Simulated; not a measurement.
# Na_Li (0) in a 54-atom cell of LiF (Fm-3m)

Wanted: the geometry of Na_Li at charge 0 in LiF (Fm-3m), and the states that it brings. We take a cell of 54 host atoms with 1 Li taken out and 1 Na put in.

Calculated with an electronic-structure code; plane-wave PAW DFT, PBEsol; relaxation and single points of a defect supercell.

**1. The structure**

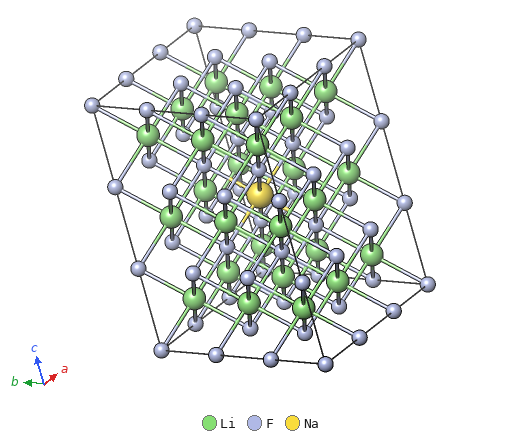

The cell as given, slightly off an axis (lithium green, fluorine light blue, sodium yellow). Bonds to atoms that aren't drawn are left out. Some periodic images of atoms are drawn too.

The cell holds 54 atoms: 26 Li, 27 F and 1 Na. Cell: a = 8.499 Å, b = 8.499 Å, c = 8.499 Å, α = 60.0°, β = 60.0°, γ = 60.0°. It derives from LiF (space group Fm-3m). Nearest the centre at fractional (0.667, 0.667, 0.333): Na51 at 0.00 Å, F28 at 2.00 Å, F34 at 2.00 Å, F32 at 2.00 Å, F44 at 2.00 Å, F46 at 2.00 Å, F50 at 2.00 Å, Li13 at 2.83 Å.

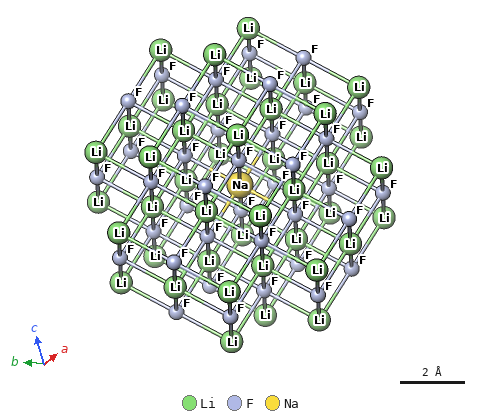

The atoms within 5 Å of the centre.

Structure file:

```xyz
54
Lattice="0.0000 6.0099 6.0099 6.0099 0.0000 6.0099 6.0099 6.0099 0.0000" Properties=species:S:1:pos:R:3 pbc="T T T"
Li    0.0000    0.0000    0.0000
F     2.0033    2.0033    2.0033
Li    2.0033    2.0033    0.0000
F     4.0066    4.0066    2.0033
Li    4.0066    4.0066    0.0000
F     6.0099    6.0099    2.0033
Li    2.0033    0.0000    2.0033
F     4.0066    2.0033    4.0066
Li    4.0066    2.0033    2.0033
F     6.0099    4.0066    4.0066
Li    6.0099    4.0066    2.0033
F     8.0132    6.0099    4.0066
Li    4.0066    0.0000    4.0066
F     6.0099    2.0033    6.0099
Li    6.0099    2.0033    4.0066
F     8.0132    4.0066    6.0099
Li    8.0132    4.0066    4.0066
F    10.0165    6.0099    6.0099
Li    0.0000    2.0033    2.0033
F     2.0033    4.0066    4.0066
Li    2.0033    4.0066    2.0033
F     4.0066    6.0099    4.0066
Li    4.0066    6.0099    2.0033
F     6.0099    8.0132    4.0066
Li    2.0033    2.0033    4.0066
F     4.0066    4.0066    6.0099
Li    4.0066    4.0066    4.0066
F     6.0099    6.0099    6.0099
Li    6.0099    6.0099    4.0066
F     8.0132    8.0132    6.0099
Li    4.0066    2.0033    6.0099
F     6.0099    4.0066    8.0132
Li    6.0099    4.0066    6.0099
F     8.0132    6.0099    8.0132
Li    8.0132    6.0099    6.0099
F    10.0165    8.0132    8.0132
Li    0.0000    4.0066    4.0066
F     2.0033    6.0099    6.0099
Li    2.0033    6.0099    4.0066
F     4.0066    8.0132    6.0099
Li    4.0066    8.0132    4.0066
F     6.0099   10.0165    6.0099
Li    2.0033    4.0066    6.0099
F     4.0066    6.0099    8.0132
Li    4.0066    6.0099    6.0099
F     6.0099    8.0132    8.0132
Li    6.0099    8.0132    6.0099
F     8.0132   10.0165    8.0132
Li    4.0066    4.0066    8.0132
F     6.0099    6.0099   10.0165
Na    6.0099    6.0099    8.0132
F     8.0132    8.0132   10.0165
Li    8.0132    8.0132    8.0132
F    10.0165   10.0165   10.0165
```

Known beforehand: the electronic dielectric constant, 2.09, and the static one, 9.46, from a response run on this crystal (DFPT, PBEsol) at that run's own cell.

The cell's shortest repeat is 8.5 Å.

**2. Relaxation, PBEsol**

Each atom starts 0.05 Å or so off its site in a random direction: a symmetric start keeps its symmetry, and would miss off-centre moves and Jahn–Teller distortions. Forces are taken at one point at (¼, ¼, ¼).

Contents of q0.relax/input.yaml:

```yaml
crystal:
  lattice:
    - [0.0, 2.00329385, 2.00329385]
    - [2.00329385, 0.0, 2.00329385]
    - [2.00329385, 2.00329385, 0.0]
  atoms:
    - { symbol: Li, position: [0.0, 0.0, 0.0] }
    - { symbol: F, position: [0.5, 0.5, 0.5] }
  supercell: [3, 3, 3]
  defects: [{ substitution: { at: 50, symbol: Na } }]
basis:
  ecutwfc: 420
  xc_grid: 2
hamiltonian:
  xc: pbesol
  pseudopotentials: { kind: paw, paw: { folder: soft_1 }, xc_functional: pbe }
kpoints:
  mp_grid: { grid: [1, 1, 1], shift: [0.25, 0.25, 0.25] }
scf:
  occupations: { method: fixed }
  max_iter: 60
output:
  forces: true
  charged_corrections: { epsilon: 2.09, static_epsilon: 9.46 }
relax:
  f_tol: 0.02
  max_steps: 80
  random_displacement: { amplitude: 0.05, seed: 3128 }
checkpoint:
  write: "../q0.relax.run"
  compress: false
  write_wavefunctions: true
  write_every: 100000
```

Run with:

```
> dft run input.yaml --threads 4 --pin off --max-ram 7536MiB --backend cpu --events-out ev --progress --plain --runs-dir out
```

Numbers of over 12 decimals in the logs are rounded to 6 here.

Output:

```text
[... repeated set-up lines and file paths are left out, and long positions are rounded to six places ...]
Engine: dft, aarch64-unknown-linux-gnu
Pseudopotentials: kind: paw
Pseudopotential: Li, paw, valence charge 3, recommended cutoff 420 eV (normal), soft_1/Li.paw
Pseudopotential: F, paw, valence charge 7, recommended cutoff 420 eV (normal), soft_1/F.paw
Pseudopotential: Na, paw, valence charge 9, recommended cutoff 420 eV (normal), soft_1/Na.paw
Functional definition: PBEsol
  exchange = pbesol_x
  correlation = pbesol_c
Crystal: 54 atoms, lattice volume = 434.138 Å³
Basis set: ecut = 420 eV, 8441 PW (Γ), exchange–correlation on 120×120×120 points (8 copies of the dense FFT grid, shifted against one another)
Bands: 192, of which v1, the nominal top of the filled ones, is band 138 counted from 1 (137 counted from 0)
Symmetry: 1 space group operations
k-points: 1
Non-local potential: Li, projectors of the file, l = 0: 3, l = 1: 2, l = 2: 1
Non-local potential: F, projectors of the file, l = 0: 2, l = 1: 2, l = 2: 1
Non-local potential: Na, projectors of the file, l = 0: 3, l = 1: 2, l = 2: 1
PAW form: soft (Blöchl's): semilocal exchange-correlation on the pseudo side does not see the compensation charge
PAW frozen core: F, regenerated for the run's functional, and the local potential with it (the file was generated under x = pbe(κ = 0.804, μ = 0.219515), c = pbe(β = 0.066725))
PAW frozen core: Na, regenerated for the run's functional, and the local potential with it (the file was generated under x = pbe(κ = 0.804, μ = 0.219515), c = pbe(β = 0.066725))
PAW one-centre angular grid: Li, 110 points (default); XC on 64 Gauss nodes
PAW one-centre angular grid: F, 110 points (default); XC on 64 Gauss nodes
PAW one-centre angular grid: Na, 110 points (default); XC on 64 Gauss nodes
Initial density: superposition of atomic densities (chi_scale 0.1, normalization cell, long waves kept (reshape's long-wave potential 0.30 eV rms))
Initial wavefunctions: pseudopotential atomic-orbital guess
Functional: x = pbesol(κ = 0.804, μ = 0.123457), c = pbesol(β = 0.046)
SCF iter   1: F=—  HF=-28451.056500 eV  |F-HF|=—  |Δ(HF+E_count)|=         —  Δρ=8.08e-2  dr2=1.92e1  ethr=3.10e-3  ⟨swp⟩=5.0  Hψ=581  notcnv=0  defer=45
preconditioner: auto → Resta (q_TF=auto, 2.530 Å⁻¹)  ε∞=2.8  [insulator: Δε(μ)=7.653 eV  Ē_g=19.661 eV  n_scr=112 (ndim 8)  ℏωp=26.2 eV  f_vac=0.000  ε∞_Penn≈2.8]
SCF iter   2: F=—  HF=-28448.144813 eV  |F-HF|=—  |Δ(HF+E_count)|=    2.91e0  Δρ=3.77e-2  dr2=4.46e0  ethr=3.10e-3  ⟨swp⟩=3.0  Hψ=349  notcnv=0  defer=51
SCF iter   3: F=—  HF=-28448.134242 eV  |F-HF|=—  |Δ(HF+E_count)|=   1.06e-2  Δρ=1.47e-2  dr2=7.06e-1  ethr=1.62e-3  ⟨swp⟩=2.0  Hψ=344  notcnv=0  defer=49
SCF iter   4: F=—  HF=-28448.054217 eV  |F-HF|=—  |Δ(HF+E_count)|=   8.00e-2  Δρ=3.17e-3  dr2=3.89e-2  ethr=2.56e-4  ⟨swp⟩=3.0  Hψ=288  notcnv=0  defer=52
SCF iter   5: F=—  HF=-28448.061267 eV  |F-HF|=—  |Δ(HF+E_count)|=   7.05e-3  Δρ=9.40e-4  dr2=2.36e-3  ethr=1.41e-5  ⟨swp⟩=3.0  Hψ=288  notcnv=0  defer=52
SCF iter   6: F=—  HF=-28448.063448 eV  |F-HF|=—  |Δ(HF+E_count)|=   2.18e-3  Δρ=6.94e-4  dr2=1.09e-3  ethr=8.56e-7  ⟨swp⟩=2.0  Hψ=305  notcnv=0  defer=52
SCF iter   7: F=—  HF=-28448.063166 eV  |F-HF|=—  |Δ(HF+E_count)|=   2.82e-4  Δρ=6.89e-5  dr2=1.59e-5  ethr=3.94e-7  ⟨swp⟩=2.0  Hψ=258  notcnv=0  defer=52
SCF iter   8: F=-28448.063178 eV  HF=-28448.063179 eV  |F-HF|=7.33e-7  |Δ(HF+E_count)|=   1.34e-5  Δρ=2.24e-5  dr2=1.19e-6  ethr=3.62e-9  ⟨swp⟩=3.0  Hψ=472  notcnv=0
SCF 1 converged in 8 iterations: F = -28448.063178 eV  dr2 = 1.19e-6
  greatest PAW one-centre occupation: 1.000 electrons in one spin orbital (limit 2), on the Na atom at site 50 (counted from 0), in its partial waves of l = 1
relax step   1: F+E_penalty+E_count = -28448.06317847 eV  Δ(F+E_penalty+E_count) = +0.000e0 eV  max|allowed force component| = 1.588e0 eV/Å  Δτ_max = 0.0000 Å  (8 SCF iters, dr2 threshold 1.00e-5 eV, accepted)
[... the SCF cycles and remarks between the steps are left out from here to the last step ...]
relax step   2: F+E_penalty+E_count = -28448.39155522 eV  Δ(F+E_penalty+E_count) = -3.284e-1 eV  max|allowed force component| = 1.016e0 eV/Å  Δτ_max = 0.0481 Å  (5 SCF iters, dr2 threshold 1.00e-4 eV, accepted)
relax step   3: F+E_penalty+E_count = -28448.68086137 eV  Δ(F+E_penalty+E_count) = -2.893e-1 eV  max|allowed force component| = 3.767e-2 eV/Å  Δτ_max = 0.0979 Å  (6 SCF iters, dr2 threshold 6.45e-5 eV, accepted)
relax step   4: F+E_penalty+E_count = -28448.68086265 eV  Δ(F+E_penalty+E_count) = -1.277e-6 eV  max|allowed force component| = 3.766e-2 eV/Å  Δτ_max = 0.0000 Å  (3 SCF iters, accepted)
SCF iter   1: F=—  HF=-28448.681984 eV  |F-HF|=—  |Δ(HF+E_count)|=         —  Δρ=9.99e-4  dr2=2.02e-3  ethr=5.70e-6  ⟨swp⟩=5.0  Hψ=349  notcnv=0  defer=52
SCF iter   2: F=—  HF=-28448.682181 eV  |F-HF|=—  |Δ(HF+E_count)|=   1.98e-4  Δρ=5.29e-4  dr2=6.24e-4  ethr=7.31e-7  ⟨swp⟩=2.0  Hψ=203  notcnv=0  defer=52
SCF iter   3: F=—  HF=-28448.682258 eV  |F-HF|=—  |Δ(HF+E_count)|=   7.65e-5  Δρ=9.42e-5  dr2=2.31e-5  ethr=2.26e-7  ⟨swp⟩=2.0  Hψ=242  notcnv=0  defer=45
SCF iter   4: F=—  HF=-28448.682540 eV  |F-HF|=—  |Δ(HF+E_count)|=   2.82e-4  Δρ=2.96e-5  dr2=1.92e-6  ethr=8.37e-9  ⟨swp⟩=2.0  Hψ=257  notcnv=0  defer=45
SCF iter   5: F=-28448.682541 eV  HF=-28448.682541 eV  |F-HF|=3.84e-8  |Δ(HF+E_count)|=   1.08e-6  Δρ=5.15e-6  dr2=8.36e-8  ethr=3.62e-11  ⟨swp⟩=3.0  Hψ=619  notcnv=0
SCF 5 converged in 5 iterations: F = -28448.682541 eV  dr2 = 8.36e-8
relax step   5: F+E_penalty+E_count = -28448.68254131 eV  Δ(F+E_penalty+E_count) = -1.679e-3 eV  max|allowed force component| = 1.725e-3 eV/Å  Δτ_max = 0.0101 Å  (5 SCF iters, accepted)
NSCF: frozen V_eff on 1 k-points
the band table was solved once a step of the walk had ended and its energy, with any forces and stress, was formed, with the checks that follow a solve (911 applications of the Hamiltonian). They found nothing against the state; [...]
SCF converged after 5 iterations
Free energy (F): -28448.682541 eV
Harris-Foulkes:  -28448.682541 eV  (|F-HF|=3.84e-8)
Internal energy: -28448.682541 eV  (E = F + TS)
E sigma→0 (E₀):  -28448.682541 eV
Fermi energy:    1.155176 eV
--- Per-component energies (eV) ---
  E_band       = -3211.955816
  E_kinetic    = 5927.002104
  E_local      = -18615.198767  (includes V_loc(G=0)·N_el)
  E_nonlocal   = 2140.715485
  E_hartree    = 6431.733802
  E_xc         = -2347.301791
  E_vxc        = -3032.545639  (∫ρ·V_xc dr)
  E_paw        = -6226.518904  (= ΣΔE_a)
  E_vpaw       = -2495.413359  (= ΣTr[D̂ρ^β])
  E_aug_tail   = 0.026534  (compensation charges beyond the density's cutoff)
  E_ewald      = -15760.341650
  E_core_change = 1.200646  (= ΣΔE_core)
  E_smearing   = -0.000000  (= −TS)
  E_closure    = -0.000000  (closes the sum)
  Σ components = -28448.682541   (vs F -28448.682541, Δ=0.00e0)
--- Forces (eV/Å), atoms counted from 1 ---
  atom   1  Li     0.00040985     0.00025873    -0.00025402
  atom   2  F     -0.00024666    -0.00065842    -0.00016817
  [... 25 atoms left out ...]
  atom  28  F     -0.00085467    -0.00113153    -0.00051645
  [... 3 atoms left out ...]
  atom  32  F     -0.00084947    -0.00047373    -0.00151841
  [... 1 atom left out ...]
  atom  34  F      0.00017652     0.00129935     0.00074481
  atom  35  Li     0.00074464    -0.00009202     0.00028866
  [... 8 atoms left out ...]
  atom  44  F     -0.00096208    -0.00081805    -0.00089586
  [... 1 atom left out ...]
  atom  46  F      0.00087408     0.00059250     0.00166272
  atom  47  Li     0.00001994    -0.00011902    -0.00048860
  [... 2 atoms left out ...]
  atom  50  F      0.00072445     0.00172418     0.00058918
  atom  51  Na    -0.00089709    -0.00064088     0.00049649
  [... 1 atom left out ...]
  atom  53  Li     0.00028400     0.00012749    -0.00017214
  [... 1 atom left out ...]
  max |Σ_I F_I| component: 1.29e-4 eV/Å
--- Band table (eV) ---
  k-point 0: bands = ["-44.9759", "-39.0385", "-39.0159", "-39.0054", [... 184 left out ...] "18.5727", "18.6434", "19.1146", "19.3553"]
--- Relaxed structure (5 steps of the walk, 5 accepted, 0 SCFs on fresh bases) ---
  F+E_penalty+E_count = -28448.68254131 eV   max|allowed force component| = 1.725e-3 eV/Å
  atoms:
    - { symbol: Li, position: [0.001128, 0.001263, -0.001038] }
    - { symbol: F, position: [0.166801, 0.166916, 0.166924] }
    [... 25 atoms left out ...]
    - { symbol: F, position: [0.490555, 0.490672, 0.509513] }
    [... 3 atoms left out ...]
    - { symbol: F, position: [0.490574, 0.843127, 0.157066] }
    [... 1 atom left out ...]
    - { symbol: F, position: [0.490576, 0.843192, 0.509539] }
    - { symbol: Li, position: [0.329564, 0.666881, 0.670549] }
    [... 8 atoms left out ...]
    - { symbol: F, position: [0.842974, 0.490703, 0.157090] }
    [... 1 atom left out ...]
    - { symbol: F, position: [0.843021, 0.490702, 0.509566] }
    - { symbol: Li, position: [0.666822, 0.329666, 0.670556] }
    [... 2 atoms left out ...]
    - { symbol: F, position: [0.843001, 0.843176, 0.157105] }
    - { symbol: Na, position: [0.666769, 0.666922, 0.333359] }
    [... 1 atom left out ...]
    - { symbol: Li, position: [0.666802, 0.666931, 0.670505] }
    [... 1 atom left out ...]
```

Elapsed: 18 s, on 4 threads of Arm Neoverse V1, shared host; peak memory 0.81 GiB.

Relaxation path:

| step | energy less that of the first step (eV) | largest force component (eV/Å) |
| --- | --- | --- |
| 1 | 0.0000 | 1.5882 |
| 2 | -0.3284 | 1.0158 |
| 3 | -0.6177 | 0.0377 |
| 4 | -0.6177 | 0.0377 |
| 5 | -0.6194 | 0.0017 |

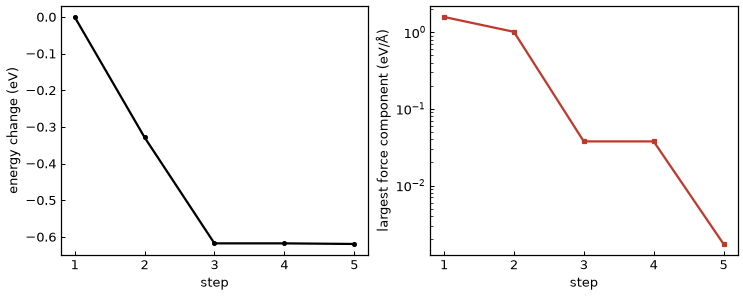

Energy and largest force along the relaxation.

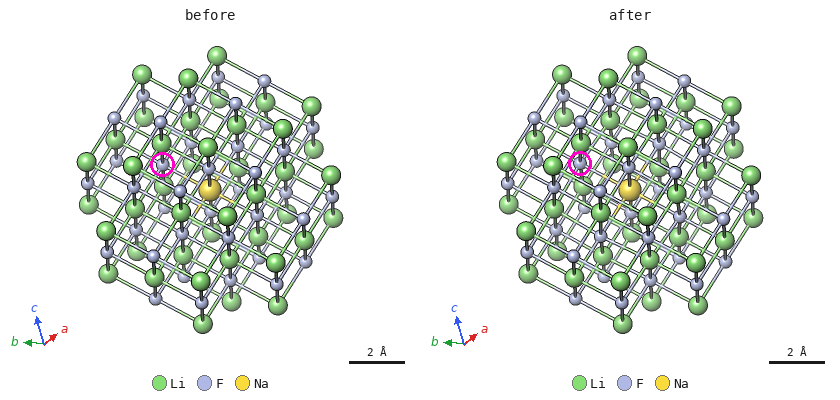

Before and after: the atoms that start within 5 Å of the centre. F34, which moves most, is ringed if it is among them.

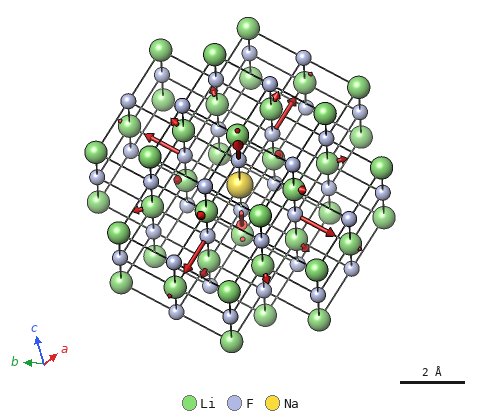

Displacements in the relaxation from the typed sites near the centre, exaggerated, the mean shift taken out; the longest in the cell stands for 0.12 Å.

The atoms that moved most (Å, from the sites as typed, ahead of the random displacement, the mean shift of all atoms taken out):

| atom | dx | dy | dz | length |
| --- | --- | --- | --- | --- |
| F34 | 0.115 | 0.000 | 0.000 | 0.115 |
| F28 | 0.000 | 0.000 | -0.115 | 0.115 |
| F46 | 0.000 | 0.115 | 0.000 | 0.115 |
| F32 | 0.000 | -0.115 | 0.000 | 0.115 |
| F50 | 0.000 | 0.000 | 0.115 | 0.115 |
| F44 | -0.115 | 0.000 | 0.000 | 0.115 |
| Li47 | 0.000 | 0.024 | -0.023 | 0.033 |
| Li35 | 0.023 | 0.000 | -0.024 | 0.033 |

The largest force component ends at 0.0017 eV/Å, within the tolerance of 0.02 eV/Å. The energy fell by 0.62 eV, counted from the randomly displaced start.

Neighbours of Na51 at the end:

| atom | distance (Å) |
| --- | --- |
| F34 | 2.118 |
| F46 | 2.118 |
| F28 | 2.118 |
| F50 | 2.118 |
| F44 | 2.118 |
| F32 | 2.118 |
| Li53 | 2.866 |
| Li15 | 2.866 |
| Li35 | 2.866 |
| Li45 | 2.866 |
| Li33 | 2.866 |
| Li21 | 2.866 |
| Li39 | 2.866 |
| Li49 | 2.866 |
| Li47 | 2.866 |
| Li37 | 2.866 |

(Continued in part 2 of 2.)

[Logs are printed without paths, hosts, clocks, repeated set-up lines and the standing remarks that a program may print on its own settings, such as how far it seeks lower states.]

[Hosts, paths, dates, database ids (printed as entryN), source tags and the programs' standing remarks are cut or masked in the printed files.]

[A defect's name tells the site on which it was built; relaxed atoms can leave that site.]

[For some hosts the program warned that the k-mesh of the response run may be too coarse for force constants and the static dielectric constant; such warnings are not shown here.]
